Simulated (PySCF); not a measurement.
**B3LYP/STO-3G run of [CF3]− (SMILES F[C-](F)F)**

Aim: the vertical singlet–triplet gap of [CF3]− at B3LYP/STO-3G, from 2 runs. Input form: a Python script.

Program for the calculation: PySCF 2.14.0.

19 further runs of the same task are left out: 7 that didn't finish, 12 set aside as unsound or not needed.

## Step 1: The system as given

[CF3]− has 4 atoms, charge -1, and is taken as a singlet. As SMILES, `F[C-](F)F`. Geometry: relaxed at PBE0-D4/def2-TZVPD.

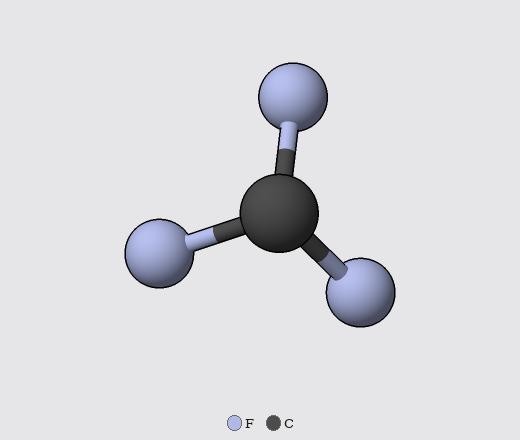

Viewed from a chosen angle; fluorine light blue, carbon dark grey.

## Step 2: A single-point energy at B3LYP/STO-3G

File run.py:

```python
from pyscf import gto, dft

system = gto.M(
    atom='''
F     -2.309434     0.073321     0.627200
C     -0.126045    -0.189917    -0.909903
F      1.266494    -1.954733     0.555013
F      1.169174     2.071329    -0.272499
''',
    max_memory=1860,
    unit='bohr',
    verbose=4,
    spin=0,
    basis='sto-3g',
    charge=-1,
)

mf = dft.RKS(system)
mf.xc = 'b3lyp'
mf.conv_tol = 1e-10
mf.grids.level = 5
mf.kernel()
if not mf.converged:
    mf = mf.newton().run(mf.mo_coeff, mf.mo_occ)

etot = mf.e_tot
print('Final energy', etot)
```

Started as:

```bash
OMP_NUM_THREADS=1 python run.py
```

What it wrote:

```text
PySCF version 2.14.0

[INPUT] num. atoms = 4
[INPUT] num. electrons = 34
[INPUT] charge = -1
[INPUT] spin (= nelec alpha-beta = 2S) = 0
[INPUT] symmetry False subgroup None
[INPUT] Mole.unit = bohr
[INPUT] Symbol           X                Y                Z      unit          X                Y                Z       unit  Magmom
[INPUT]  1 F     -1.222099842924   0.038799802282   0.331899946689 AA   -2.309434000000   0.073321000000   0.627200000000 Bohr   0.0
[INPUT]  2 C     -0.066700141550  -0.100499748366  -0.481499931748 AA   -0.126045000000  -0.189917000000  -0.909903000000 Bohr   0.0
[INPUT]  3 F      0.670199762567  -1.034400157033   0.293700231364 AA    1.266494000000  -1.954733000000   0.555013000000 Bohr   0.0
[INPUT]  4 F      0.618700236400   1.096100103118  -0.144200260798 AA    1.169174000000   2.071329000000  -0.272499000000 Bohr   0.0

nuclear repulsion = 119.483226529159
number of shells = 12
number of NR pGTOs = 60
number of NR cGTOs = 20
basis = sto-3g
ecp = {}

******** <class 'pyscf.dft.rks.RKS'> ********
method = RKS
initial guess = minao
damping factor = 0
level_shift factor = 0
DIIS = <class 'pyscf.scf.diis.CDIIS'>
diis_start_cycle = 1
diis_space = 8
diis_damp = 0
SCF conv_tol = 1e-10
SCF conv_tol_grad = None
SCF max_cycles = 50
direct_scf = True
direct_scf_tol = 1e-13
XC library pyscf.dft.libxc version 7.0.0
    S. Lehtola, C. Steigemann, M. J.T. Oliveira, and M. A.L. Marques.,  SoftwareX 7, 1–5 (2018)
XC functionals = b3lyp
    P. J. Stephens, F. J. Devlin, C. F. Chabalowski, and M. J. Frisch.,  J. Phys. Chem. 98, 11623 (1994)
radial grids:
    Treutler-Ahlrichs [JCP 102, 346 (1995); DOI:10.1063/1.469408] (M4) radial grids

becke partition: Becke, JCP 88, 2547 (1988); DOI:10.1063/1.454033
pruning grids: <function nwchem_prune>
grids dens level: 5
symmetrized grids: False
atomic radii adjust function: <function treutler_atomic_radii_adjust>
small_rho_cutoff = 0
Set gradient conv threshold to 1e-05
Initial guess from minao.
tot grids = 174616
init E= -332.890111237579
  HOMO = -0.215311487937861  LUMO = 0.169803281140763  gap/eV = 10.47951
cycle= 1 E= -332.491128735559  delta_E= 0.399  |g|=  0.5  |ddm|= 2.56
  HOMO = 0.275432156564896  LUMO = 0.647407404417237  gap/eV = 10.12196
cycle= 2 E= -332.490408587456  delta_E= 0.00072  |g|= 0.531  |ddm|= 1.24
  HOMO = 0.304612700523524  LUMO = 0.710810880140821  gap/eV = 11.05322
cycle= 3 E= -332.578356566544  delta_E= -0.0879  |g|= 0.00367  |ddm|= 0.612
  HOMO = 0.302961849106853  LUMO = 0.71028075111943  gap/eV = 11.08371
cycle= 4 E= -332.578364160106  delta_E= -7.59e-06  |g|= 0.000338  |ddm|= 0.00908
  HOMO = 0.303027504017987  LUMO = 0.71039398634566  gap/eV = 11.08501
cycle= 5 E= -332.578364253582  delta_E= -9.35e-08  |g|= 4.79e-05  |ddm|= 0.00132
  HOMO = 0.303027932089282  LUMO = 0.710394483341099  gap/eV = 11.08501
cycle= 6 E= -332.578364254264  delta_E= -6.82e-10  |g|= 3.43e-05  |ddm|= 0.000161
  HOMO = 0.303028094596822  LUMO = 0.710391933585117  gap/eV = 11.08493
cycle= 7 E= -332.578364254758  delta_E= -4.93e-10  |g|= 7.91e-07  |ddm|= 6.08e-05
  HOMO = 0.303028262069656  LUMO = 0.710392041078764  gap/eV = 11.08493
cycle= 8 E= -332.578364254758  delta_E=    0  |g|= 1.29e-08  |ddm|= 1.46e-06
  HOMO = 0.30302826092494  LUMO = 0.710392041552305  gap/eV = 11.08493
Extra cycle  E= -332.578364254758  delta_E= -3.41e-13  |g|= 2.15e-09  |ddm|= 5.24e-08
converged SCF energy = -332.578364254758
Final energy -332.57836425475784
```

It took 3 s on 1 thread of Intel Xeon Platinum 8488C (Sapphire Rapids), shared host; peak memory 0.2 GiB.

## Step 3: The triplet

File calc.py:

```python
from pyscf import gto, dft

mol = gto.Mole()
mol.atom = '''
F       -1.222100       0.038800       0.331900
C       -0.066700      -0.100500      -0.481500
F        0.670200      -1.034400       0.293700
F        0.618700       1.096100      -0.144200
'''
mol.basis = 'sto-3g'
mol.max_memory = 1860
mol.verbose = 4
mol.spin = 2
mol.charge = -1
mol.build()

mf = dft.UKS(mol)
mf.xc = 'b3lyp'
mf.grids.level = 5
mf.conv_tol = 1e-10
mf.kernel()
if not mf.converged:
    mf = mf.newton().run(mf.mo_coeff, mf.mo_occ)

etot = mf.e_tot
print(f'total energy: {etot:.8f} hartree')
```

Started as:

```bash
OMP_NUM_THREADS=1 python calc.py
```

What it wrote:

```text
PySCF version 2.14.0

[INPUT] num. atoms = 4
[INPUT] num. electrons = 34
[INPUT] charge = -1
[INPUT] spin (= nelec alpha-beta = 2S) = 2
[INPUT] symmetry False subgroup None
[INPUT] Mole.unit = angstrom
[INPUT] Symbol           X                Y                Z      unit          X                Y                Z       unit  Magmom
[INPUT]  1 F     -1.222100000000   0.038800000000   0.331900000000 AA   -2.309434296831   0.073321373633   0.627200100743 Bohr   0.0
[INPUT]  2 C     -0.066700000000  -0.100500000000  -0.481500000000 AA   -0.126044732508  -0.189917475519  -0.909903128978 Bohr   0.0
[INPUT]  3 F      0.670200000000  -1.034400000000   0.293700000000 AA    1.266494448684  -1.954732703250   0.555012562785 Bohr   0.0
[INPUT]  4 F      0.618700000000   1.096100000000  -0.144200000000 AA    1.169173553268   2.071328805136  -0.272498507162 Bohr   0.0

nuclear repulsion = 119.483227654824
number of shells = 12
number of NR pGTOs = 60
number of NR cGTOs = 20
basis = sto-3g
ecp = {}

******** <class 'pyscf.dft.uks.UKS'> ********
method = UKS
initial guess = minao
damping factor = 0
level_shift factor = 0
DIIS = <class 'pyscf.scf.diis.CDIIS'>
diis_start_cycle = 1
diis_space = 8
diis_damp = 0
SCF conv_tol = 1e-10
SCF conv_tol_grad = None
SCF max_cycles = 50
direct_scf = True
direct_scf_tol = 1e-13
number electrons alpha = 18  beta = 16
XC library pyscf.dft.libxc version 7.0.0
    S. Lehtola, C. Steigemann, M. J.T. Oliveira, and M. A.L. Marques.,  SoftwareX 7, 1–5 (2018)
XC functionals = b3lyp
    P. J. Stephens, F. J. Devlin, C. F. Chabalowski, and M. J. Frisch.,  J. Phys. Chem. 98, 11623 (1994)
radial grids:
    Treutler-Ahlrichs [JCP 102, 346 (1995); DOI:10.1063/1.469408] (M4) radial grids

becke partition: Becke, JCP 88, 2547 (1988); DOI:10.1063/1.454033
pruning grids: <function nwchem_prune>
grids dens level: 5
symmetrized grids: False
atomic radii adjust function: <function treutler_atomic_radii_adjust>
small_rho_cutoff = 0
Set gradient conv threshold to 1e-05
tot grids = 174616
init E= -332.890111168493

[... the frontier-level lines of each cycle are left out ...]



cycle= 1 E= -332.211316863829  delta_E= 0.679  |g|= 0.312  |ddm|= 2.28


cycle= 2 E= -332.183099078867  delta_E= 0.0282  |g|= 0.386  |ddm|= 0.904


cycle= 3 E= -332.28620232216  delta_E= -0.103  |g|= 0.0129  |ddm|= 0.501


cycle= 4 E= -332.286269207055  delta_E= -6.69e-05  |g|= 0.0114  |ddm|= 0.0494


cycle= 5 E= -332.286381376504  delta_E= -0.000112  |g|= 0.0024  |ddm|= 0.0283


cycle= 6 E= -332.286386138337  delta_E= -4.76e-06  |g|= 0.00114  |ddm|= 0.00752


cycle= 7 E= -332.286387575548  delta_E= -1.44e-06  |g|= 0.000119  |ddm|= 0.00319


cycle= 8 E= -332.286387622113  delta_E= -4.66e-08  |g|= 4.62e-05  |ddm|= 0.000984


cycle= 9 E= -332.286387644563  delta_E= -2.25e-08  |g|= 4.43e-05  |ddm|= 0.000845


cycle= 10 E= -332.286387664653  delta_E= -2.01e-08  |g|= 4.42e-05  |ddm|= 0.000762


cycle= 11 E= -332.286387516812  delta_E= 1.48e-07  |g|= 4.32e-05  |ddm|= 0.0057


cycle= 12 E= -332.286386185148  delta_E= 1.33e-06  |g|= 9.51e-05  |ddm|= 0.065


cycle= 13 E= -332.286386142901  delta_E= 4.22e-08  |g|= 8.95e-05  |ddm|= 0.0029


cycle= 14 E= -332.28638597833  delta_E= 1.65e-07  |g|= 4.73e-05  |ddm|= 0.0125


cycle= 15 E= -332.286385429302  delta_E= 5.49e-07  |g|= 0.00026  |ddm|= 0.0801


cycle= 16 E= -332.286385468522  delta_E= -3.92e-08  |g|= 0.000181  |ddm|= 0.00388


cycle= 17 E= -332.286385499003  delta_E= -3.05e-08  |g|= 1e-05  |ddm|= 0.0121


cycle= 18 E= -332.286385497559  delta_E= 1.44e-09  |g|= 1.74e-06  |ddm|= 0.00571


cycle= 19 E= -332.286385497402  delta_E= 1.57e-10  |g|= 5.98e-06  |ddm|= 0.00142


cycle= 20 E= -332.286385497436  delta_E= -3.42e-11  |g|= 4.08e-07  |ddm|= 0.000128


Extra cycle  E= -332.286385497436  delta_E= 5.68e-14  |g|= 3.73e-07  |ddm|= 1.43e-06
converged SCF energy = -332.286385497436  <S^2> = 2.0022158  2S+1 = 3.0014769
total energy: -332.28638550 hartree
```

Run time: 9 s. Hardware: 1 thread of Intel Xeon Platinum 8488C (Sapphire Rapids), shared host; peak memory 0.21 GiB.

## Step 4: What came out

At B3LYP/STO-3G:

| quantity | value |
| --- | --- |
| singlet: total energy | -332.57836 Eh |
| singlet: HOMO energy | 8.25 eV |
| singlet: LUMO energy | 19.33 eV |
| singlet: HOMO–LUMO gap (to an unbound level, set by the basis) | 11.08 eV |
| triplet: total energy | -332.28639 Eh |
| triplet: HOMO energy (highest over α and β) | 16.49 eV |
| triplet: ⟨S²⟩ | 2.002 |
| vertical energy of the triplet above the singlet | 7.945 eV |

**Reading.** At this shape the triplet lies 7.95 eV (183 kcal/mol) above the singlet. For an anion a state so high probably lies above electron detachment. In a minimal basis such a difference can be off by several eV, whatever the method. The HOMO (singlet) lies at positive energy, 8.25 eV; only total energies tell whether the electron is bound. The HOMO (triplet) lies at positive energy, 16.49 eV; only total energies tell whether the electron is bound.
